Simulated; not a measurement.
# CH2 (triplet): trial inputs and their diagnosis at a displaced geometry (v2)

2 inputs are run for CH2 (triplet) as typed; the log has to tell whether the result can be used and what must change.

Method: the settings change from run to run; program: unnamed code, Gaussian basis.

25 further runs of the same task are left out: 6 that didn't finish, 19 set aside as unsound or not needed. Runs told in other sessions of the task aren't counted.

## (1) The system

The geometry is a PBE0/def2-TZVP stationary point (not a proven minimum) with its atoms shifted at random (size 0.100 Å).

3 atoms, charge 0, spin multiplicity 3.

Atoms are counted from 1 here; the program's logs count them from 0.

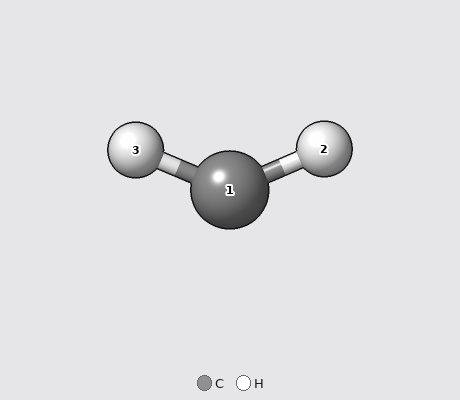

The geometry (carbon grey, hydrogen white); atoms are numbered from 1 in the order of the file.

As a file:

```xyz
3
CH2
C     0.0182   -0.0584   -0.0011
H    -0.1467    0.3644   -0.9856
H    -0.0701    0.3320    0.9985
```

## (2) Attempt 1

Contents of in.yaml:

```yaml
crystal:
  periodic: [false, false, false]
  atoms:
    - {symbol: C, position_ang: [0.018190, -0.058440, -0.001078]}
    - {symbol: H, position_ang: [-0.146685, 0.364402, -0.985646]}
    - {symbol: H, position_ang: [-0.070064, 0.331978, 0.998496]}
basis:
  gaussian: {orbitals: cc-pVDZ, point_charges: [{charge: 0.50, position_ang: [3.816, 0.268, -0.161]}]}
magnetization: {spin_polarized: true, initial_magnetization: 10}
correlation: {method: ccsd_t, electrons: outside_noble_gas}
```

On the command line:

```sh
dft run in.yaml --threads 1 --pin off --events-out ev --progress --plain --max-ram 2393MiB
```

Log:

```text
Error: a molecule whose nuclei and cores have a total charge of 8 cannot have a net charge of 0 together with 10 unpaired electrons
```

Wall time 0.03 s (1 thread of Arm Neoverse V1, shared host).

Diagnosis: The run was refused. Far too many unpaired electrons are asked for. To mend it, set initial_magnetization to that of the wanted state.

## (3) Attempt 2

Contents of in.yaml:

```yaml
crystal:
  periodic: [false, false, false]
  atoms:
    - {symbol: C, position_ang: [0.018190, -0.058440, -0.001078]}
    - {symbol: H, position_ang: [-0.146685, 0.364402, -0.985646]}
    - {symbol: H, position_ang: [-0.070064, 0.331978, 0.998496]}
basis:
  gaussian: {orbitals: "6-31++G**"}
magnetization: {spin_polarized: false, initial_magnetization: 2}
correlation: {method: sc_nevpt2, electrons: outside_noble_gas, active_space: {window: {electrons: 4, orbitals: 4}, states: [{multiplicity: 3, weights: [1, 1, 1, 1, 1, 1, 1, 1, 1, 1, 1, 1, 1, 1, 1, 1, 1, 1, 1, 1, 1, 1, 1, 1, 1, 1, 1, 1, 1, 1]}]}}
```

Same command.

Log:

```text
Functional definition: HF
  name "HF"
  cite "Fock, Z. Phys. 61, 126 (1930) doi:10.1007/BF01340294"
  parent pbe
  exchange = exact_x
  correlation = 0
502 factors; integrals over basis functions are off by at most 2.2e-7 eV
mean field evaluation 1: about -1058.4689 eV, gradient 1.1e1 eV
mean field evaluation 2: about -1058.4694 eV, gradient 1.1e1 eV
mean field evaluation 4: about -1059.1301 eV, gradient 6.9e-1 eV
mean field evaluation 8: about -1059.1376 eV, gradient 4.7e-4 eV
mean field -1059.13759435 eV, -38.9225886832 hartree, gradient 2.6e-6 eV, S^2 2.000000; 0 other end points of the search recorded, 0 dependent functions left out
reference -1059.13759435 eV, -38.9225886832 hartree; 5, 3 occupied and 26, 28 virtual orbitals, 502 factors
Error: 30 states are sought, and the space of determinants holds 15 states of this symmetry and spin
```

Run time: 0.15 s. Hardware: 1 thread of Arm Neoverse V1, shared host.

**Diagnosis.** The run stopped with an error. The list of states asked for (weights, spin or count) can't be met. To mend it, mend what the message names.

## (4) Summary

| attempt | level | ended | cause | time |
| --- | --- | --- | --- | --- |
| 1 | CCSD(T) on UHF/cc-pVDZ | refused | far too many unpaired electrons are asked for | 0.03 s |
| 2 | NEVPT2(4,4)/6-31++G** | stopped by an error | the list of states asked for (weights, spin or count) can't be met | 0.15 s |

1 refused, 1 stopped by an error.
